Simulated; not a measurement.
## Geometry relaxation of BiCl$_{3}$ (part 1 of 2)

The run: geometry relaxation of BiCl$_{3}$ (16 atoms in the cell). Method and program: DFT, r2SCAN, plane-wave PAW, default files, scalar-relativistic, no spin polarisation.

The structure derives from a Materials Project entry. It belongs to a series of runs on one base structure; here: functional r2SCAN, ions relaxed at fixed cell.

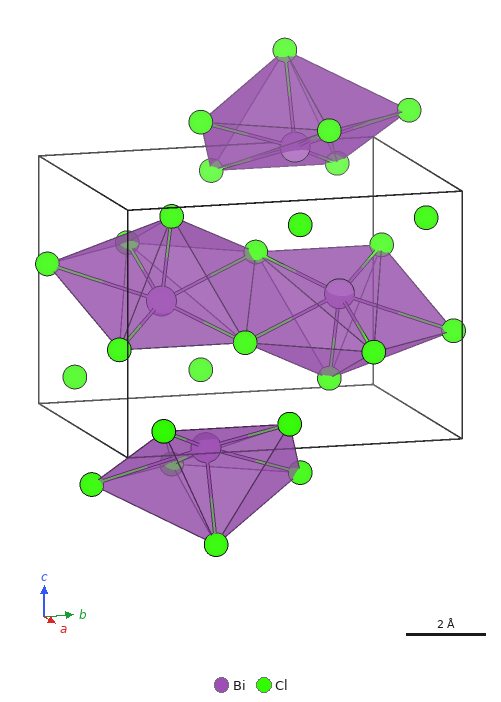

Fig. 1: The input geometry (polyhedral view of the cell of the calculation, seen slightly off an axis; polyhedra are completed across the faces of the cell).

## Summary

| quantity | value |
| --- | --- |
| outcome | converged |
| space group (tolerance 0.01 Å) | Pnma (62) |
| electrons treated | 144 |
| free energy | −62664.6699 eV |
| Fermi energy | 4.930 eV |
| gap on the k-point mesh | 3.83 eV |
| pressure | 0.13 GPa |
| final volume | 437.57 Å³ |
| field gradient V_zz (10²¹ V/m²) | Bi −22.97, Bi −22.97, Bi −22.97, Bi −22.97, Cl 12.66, Cl 12.66, Cl 12.66, Cl 12.66 (the first 8 of 16 sites) |
| largest force (length of the vector) at the end | 0.026 eV/Å |
| final cell | a = 7.709 Å, b = 8.870 Å, c = 6.399 Å, α = 90.00°, β = 90.00°, γ = 90.00° |
| hardware | 4 threads of Arm Neoverse V2, 24 GiB of memory available, shared host |
| wall time | 67 s (CPU time 4.3 min) |
| peak memory | 2.7 GiB |

The program warns: the field gradients leave out spin–orbit coupling; the SCF threshold is looser than advised for the printed stress. Spin–orbit coupling is left out, which matters for Bi.

## Input
```yaml
crystal:
  lattice:
    - [7.70941014, 0.0, 0.0]
    - [0.0, 8.87048265, 0.0]
    - [0.0, 0.0, 6.39857488]
  atoms:
    - { symbol: Bi, position: [0.56136593, 0.75, 0.50898753] }
    - { symbol: Bi, position: [0.43863407, 0.25, 0.49101247] }
    - { symbol: Bi, position: [0.06136593, 0.75, 0.99101247] }
    - { symbol: Bi, position: [0.93863407, 0.25, 0.00898753] }
    - { symbol: Cl, position: [0.32737975, 0.93833067, 0.64036762] }
    - { symbol: Cl, position: [0.67262025, 0.43833067, 0.35963238] }
    - { symbol: Cl, position: [0.82737975, 0.93833067, 0.85963238] }
    - { symbol: Cl, position: [0.17262025, 0.43833067, 0.14036762] }
    - { symbol: Cl, position: [0.05294394, 0.25, 0.64219702] }
    - { symbol: Cl, position: [0.94705606, 0.75, 0.35780298] }
    - { symbol: Cl, position: [0.55294394, 0.25, 0.85780298] }
    - { symbol: Cl, position: [0.44705606, 0.75, 0.14219702] }
    - { symbol: Cl, position: [0.17262025, 0.06166933, 0.14036762] }
    - { symbol: Cl, position: [0.82737975, 0.56166933, 0.85963238] }
    - { symbol: Cl, position: [0.67262025, 0.06166933, 0.35963238] }
    - { symbol: Cl, position: [0.32737975, 0.56166933, 0.64036762] }
kpoints:
  mp_grid: { grid: [4, 3, 5] }
scf:
  occupations: { method: fermi_dirac, width: 0.01 }
hamiltonian:
  xc: r2scan
  pseudopotentials: { kind: paw }
output:
  forces: true
  stress: true
  populations: true
  efg:
    quadrupole_moments_barn: { Bi: -0.516, Cl: -0.08112 }
    contact_densities: true
relax:
  f_tol: 0.02
  max_steps: 60
```

Launched with:
```bash
dft run input.yaml --threads 4 --pin off --max-ram 8192MiB --backend cpu --events-out ev --progress --plain --runs-dir out
```

## Output
```
Warning: output.stress: scf.convergence.dr2_threshold = 1e-7 eV (the SCF's general default) is looser than the 1.6e-9 eV advised for a printed stress (1e-10 eV for each atom of the cell: 16). What an SCF threshold leaves in a stress goes as its square root, and in the free energy as the threshold itself, and one threshold admits the most on a small cell: of the crystals measured, under no hybrid functional and no lock of the moments, on runs that ended without the residual-converged pass, on stresses that held no estimate of that error, the worst erred by over 100 MPa in a component at 1e-7 eV an atom and by under 5 at 1e-10. Every solve of this run answers to scf.convergence.dr2_threshold, and the tensor of one is reported: a single SCF on the reported geometry and on this run's grids (its basis.xc_grid and basis.ecutrho_ratio typed), with scf.convergence.dr2_threshold at 1.6e-9 eV or tighter, prints it and tightens no other solve. Else set scf.convergence.dr2_threshold to 1.6e-9 eV or tighter. The threshold is an SCF's pass mark: one that does not reach it within its budget of iterations ends unconverged, or closes short of it on a stop that the run arms, and scf.convergence.dr2_threshold's page says what that costs each kind of run
Bi: output.efg is read without spin–orbit coupling, which moves field gradients at and beside such atoms by some per cent and up to a factor of two; PAW files take it under magnetization.noncollinear and magnetization.spin_orbit
Engine: dft, aarch64-unknown-linux-gnu
Pseudopotentials: kind: paw
Pseudopotential: Bi, paw, valence charge 15, recommended cutoff 500 eV (meta_gga), Bi.paw
Pseudopotential: Cl, paw, valence charge 7, recommended cutoff 500 eV (meta_gga), Cl.paw
Functional definition: r2SCAN
  parameter k0 = 0.174
  parameter k1 = 0.065
  parameter a1 = 4.9479
  exchange = r2scan_x(k0 = k0, k1 = k1, a1 = a1)
  correlation = r2scan_c
Crystal: 16 atoms, lattice volume = 437.574 Å³
Basis set: ecut = 500 eV, 11143 PW (Γ), exchange–correlation on 240×288×192 points (64 copies of the dense FFT grid, shifted against one another)
Bands: 88, of which v1, the nominal top of the filled ones, is band 72 counted from 1 (71 counted from 0)
Symmetry: 8 space group operations
Space group: Pnma (ITA 62), of the structure as read, at distance tolerance 7.6e-5 Å
k-points: 18 of 60
Non-local potential: Bi, projectors of the file, l = 0: 2, l = 1: 2, l = 2: 2, l = 3: 2
Non-local potential: Cl, projectors of the file, l = 0: 2, l = 1: 2, l = 2: 2
PAW form: soft (Blöchl's): semilocal exchange-correlation on the pseudo side does not see the compensation charge
PAW frozen core: Bi, regenerated for the run's functional (the file was generated under x = pbe(κ = 0.804, μ = 0.2195149727645171), c = pbe(β = 0.06672455060314922))
PAW frozen core: Cl, regenerated for the run's functional (the file was generated under x = pbe(κ = 0.804, μ = 0.2195149727645171), c = pbe(β = 0.06672455060314922))
PAW one-centre angular grid: Bi, 590 points (default); XC on 160 Gauss nodes
PAW one-centre angular grid: Cl, 302 points (default); XC on 160 Gauss nodes
Initial density: superposition of atomic densities (neutral atoms: chi_scale 0, normalization atom), corrected by the library's trained network
Initial wavefunctions: pseudopotential atomic-orbital guess
Functional: x = r2scan, c = r2scan; τ floored in thin density (d = 2e-4 eV/Å³)
SCF iter   1: F=—  HF=-62664.600331 eV  |F-HF|=—  |Δ(HF+E_count)|=         —  Δρ=4.71e-3  dr2=7.33e-2  dr2_τ=7.98e-2  ethr=1.77e-3  ⟨swp⟩=7.8  Hψ=6818  notcnv=0  defer=42
preconditioner: auto → Resta (q_TF=auto, 2.267 Å⁻¹)  ε∞=3.7  [insulator: Δε(μ)=3.813 eV  Ē_g=11.001 eV  σ=0.010 eV  W_gap=1.00  n_scr=86 (ndim 8)  ℏωp=18.1 eV  f_vac=0.036  D(μ)=0.00/eV (n_scr^D=0)  ε∞_Penn≈3.7]
SCF iter   2: F=—  HF=-62664.671527 eV  |F-HF|=—  |Δ(HF+E_count)|=   7.12e-2  Δρ=2.73e-3  dr2=2.74e-2  dr2_τ=6.78e-4  ethr=5.09e-5  ⟨swp⟩=2.5  Hψ=2816  notcnv=0  defer=166
SCF iter   3: F=—  HF=-62664.669134 eV  |F-HF|=—  |Δ(HF+E_count)|=   2.39e-3  Δρ=3.39e-4  dr2=5.24e-4  dr2_τ=1.70e-4  ethr=1.90e-5  ⟨swp⟩=3.0  Hψ=2382  notcnv=0  defer=166
SCF iter   4: F=—  HF=-62664.669580 eV  |F-HF|=—  |Δ(HF+E_count)|=   4.46e-4  Δρ=1.25e-4  dr2=6.65e-5  dr2_τ=3.86e-6  ethr=3.64e-7  ⟨swp⟩=2.0  Hψ=2354  notcnv=0  defer=166
iter 5 did not close the SCF: its close was put off for the readings that it lacked (scf_convergence_deferred on its scf_iter line)
SCF iter   5: F=-62664.669636 eV  HF=-62664.669635 eV  |F-HF|=1.43e-6  |Δ(HF+E_count)|=   5.50e-5  Δρ=2.68e-5  dr2=6.06e-6  dr2_τ=2.80e-7  ethr=4.62e-8  ⟨swp⟩=2.0  Hψ=2138  notcnv=0  defer=166
SCF iter   6: F=-62664.669637 eV  HF=-62664.669637 eV  |F-HF|=2.04e-7  |Δ(HF+E_count)|=   2.27e-6  Δρ=9.78e-6  dr2=4.47e-7  dr2_τ=1.61e-8  ethr=4.21e-9  ⟨swp⟩=2.9  Hψ=5786  notcnv=0
SCF 1 converged in 6 iterations: F = -62664.669637 eV  dr2 = 4.47e-7
  greatest PAW one-centre occupation: 0.989 electrons in one spin orbital (limit 2), on the Bi atom at site 3 (counted from 0), in its partial waves of l = 2
relax step   1: F+E_penalty+E_count = -62664.66963704 eV  Δ(F+E_penalty+E_count) = +0.000e0 eV  max|allowed force component| = 3.810e-2 eV/Å  Δτ_max = 0.0000 Å  (6 SCF iters, dr2 threshold 1.00e-5 eV, accepted)
Initial density: handed on by an earlier stage of this run
Initial wavefunctions: those handed on with the density
iter 1 solved again at ethr=6.47e-7 eV; its pass at ethr=3.10e-3 eV (dr2=9.32e-4 eV) is discarded
SCF iter   1: F=—  HF=-62664.668615 eV  |F-HF|=—  |Δ(HF+E_count)|=         —  Δρ=5.71e-4  dr2=9.31e-4  dr2_τ=1.51e-2  ethr=6.47e-7  ⟨swp⟩=2.6  Hψ=4745  notcnv=0  defer=168
preconditioner: auto → Resta (q_TF=auto, 2.267 Å⁻¹)  ε∞=3.7  [insulator: Δε(μ)=3.823 eV  Ē_g=10.984 eV  σ=0.010 eV  W_gap=1.00  n_scr=86 (ndim 8)  ℏωp=18.1 eV  f_vac=0.035  D(μ)=0.00/eV (n_scr^D=0)  ε∞_Penn≈3.7]
SCF iter   2: F=—  HF=-62664.669657 eV  |F-HF|=—  |Δ(HF+E_count)|=   1.04e-3  Δρ=2.84e-4  dr2=2.16e-4  dr2_τ=5.42e-6  ethr=6.47e-7  ⟨swp⟩=2.0  Hψ=2472  notcnv=0  defer=168
SCF iter   3: F=—  HF=-62664.669639 eV  |F-HF|=—  |Δ(HF+E_count)|=   1.82e-5  Δρ=7.53e-5  dr2=1.76e-5  dr2_τ=1.23e-6  ethr=1.50e-7  ⟨swp⟩=2.0  Hψ=1976  notcnv=0  defer=168
SCF iter   4: F=—  HF=-62664.669857 eV  |F-HF|=—  |Δ(HF+E_count)|=   2.18e-4  Δρ=1.94e-5  dr2=1.14e-6  dr2_τ=8.03e-8  ethr=1.23e-8  ⟨swp⟩=2.2  Hψ=2296  notcnv=0  defer=168
SCF iter   5: F=-62664.669858 eV  HF=-62664.669858 eV  |F-HF|=4.27e-8  |Δ(HF+E_count)|=   1.56e-6  Δρ=4.07e-6  dr2=6.69e-8  dr2_τ=4.04e-9  ethr=6.94e-11  ⟨swp⟩=4.6  Hψ=7409  notcnv=0
SCF 2 converged in 5 iterations: F = -62664.669858 eV  dr2 = 6.69e-8
  greatest PAW one-centre occupation: 0.989 electrons in one spin orbital (limit 2), on the Bi atom at site 1 (counted from 0), in its partial waves of l = 2
relax step   2: F+E_penalty+E_count = -62664.66985847 eV  Δ(F+E_penalty+E_count) = -2.214e-4 eV  max|allowed force component| = 1.845e-2 eV/Å  Δτ_max = 0.0122 Å  (5 SCF iters, accepted)
NSCF: frozen V_eff on 18 k-points
the band table was solved once a step of the walk had ended and its energy, with any forces and stress, was formed, with the checks that follow a solve (8703 applications of the Hamiltonian). They found nothing against the state; the energy, forces and stress were not computed again (output.eigenvalues in the input reference)
iter 1 solved again at ethr=4.63e-11 eV; its pass at ethr=3.10e-3 eV (dr2=6.67e-8 eV) is discarded
SCF iter   1: F=—  HF=-62664.669858 eV  |F-HF|=—  |Δ(HF+E_count)|=         —  Δρ=4.07e-6  dr2=6.69e-8  dr2_τ=4.04e-9  ethr=4.63e-11  ⟨swp⟩=2.0  Hψ=4536  notcnv=0
preconditioner: auto → Resta (q_TF=auto, 2.267 Å⁻¹)  ε∞=3.7  [insulator: Δε(μ)=3.827 eV  Ē_g=10.984 eV  σ=0.010 eV  W_gap=1.00  n_scr=86 (ndim 8)  ℏωp=18.1 eV  f_vac=0.035  D(μ)=0.00/eV (n_scr^D=0)  ε∞_Penn≈3.7]
SCF iter   2: F=-62664.669858 eV  HF=-62664.669858 eV  |F-HF|=2.35e-8  |Δ(HF+E_count)|=   2.94e-8  Δρ=2.44e-6  dr2=2.59e-8  dr2_τ=8.19e-10  ethr=4.63e-11  ⟨swp⟩=3.0  Hψ=4248  notcnv=0
SCF 3 converged in 2 iterations: F = -62664.669858 eV  dr2 = 2.59e-8
```

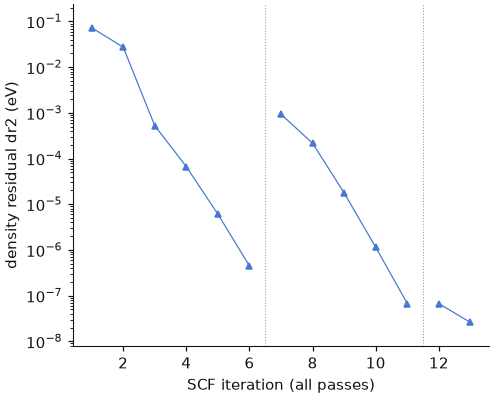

Fig. 2: Convergence of the self-consistent field: density residual dr2 against the SCF iteration. Dotted lines part the SCF passes that the log prints in full.

```
NSCF: frozen V_eff on 18 k-points
the band table was solved once a step of the walk had ended and its energy, with any forces and stress, was formed, with the checks that follow a solve (7022 applications of the Hamiltonian). They found nothing against the state; the energy, forces and stress were not computed again (output.eigenvalues in the input reference)
SCF converged after 2 iterations
Free energy (F): -62664.669858 eV
Harris-Foulkes:  -62664.669858 eV  (|F-HF|=2.35e-8)
Internal energy: -62664.669858 eV  (E = F + TS)
E sigma→0 (E₀):  -62664.669858 eV
Fermi energy:    4.930471 eV
--- Per-component energies (eV) ---
  E_band       = -984.290495
  E_kinetic    = 3120.656496
  E_local      = -10171.011384  (includes V_loc(G=0)·N_el)
  E_nonlocal   = 2599.918545
  E_hartree    = 3351.482893
  E_xc         = -1811.628198
  E_vxc        = -2237.596612  (∫ρ·V_xc dr)
  E_paw        = -50750.911177  (= ΣΔE_a)
  E_vpaw       = -1125.668893  (= ΣTr[D̂ρ^β])
  E_aug_tail   = -0.000643  (compensation charges beyond the density's cutoff)
  E_vtau       = 126.447403  (kinetic-family band-sum trace: ∫τ·v_τ [+ j·A + Jᵃ·Aᵃ] dr)
  E_ewald      = -9005.041697
  E_core_change = 1.865307  (= ΣΔE_core)
  E_smearing   = -0.000000  (= −TS)
  E_closure    = 0.000000  (closes the sum)
  Σ components = -62664.669858   (vs F -62664.669858, Δ=0.00e0)
--- Forces (eV/Å), atoms counted from 1 ---
  atom   1  Bi    -0.01821057    -0.00000000     0.01279886
  atom   2  Bi     0.01821057     0.00000000    -0.01279886
  atom   3  Bi    -0.01821057     0.00000000    -0.01279886
  atom   4  Bi     0.01821057    -0.00000000     0.01279886
  atom   5  Cl     0.01432023     0.01847207    -0.01105110
  atom   6  Cl    -0.01432023     0.01847207     0.01105110
  atom   7  Cl     0.01432023     0.01847207     0.01105110
  atom   8  Cl    -0.01432023     0.01847207    -0.01105110
  atom   9  Cl     0.00768760    -0.00000000     0.00018173
  atom  10  Cl    -0.00768760     0.00000000    -0.00018173
  atom  11  Cl     0.00768760     0.00000000    -0.00018173
  atom  12  Cl    -0.00768760    -0.00000000     0.00018173
  atom  13  Cl    -0.01432023    -0.01847207    -0.01105110
  atom  14  Cl     0.01432023    -0.01847207     0.01105110
  atom  15  Cl    -0.01432023    -0.01847207     0.01105110
  atom  16  Cl     0.01432023    -0.01847207    -0.01105110
  max |Σ_I F_I| component: 3.47e-18 eV/Å
--- Stress (GPa, compression-positive) ---
        0.077181      -0.000000       0.000000
       -0.000000       0.220212       0.000000
        0.000000       0.000000       0.105717
  P = ⅓ Tr σ = 0.1344 GPa (1.344 kbar)
```
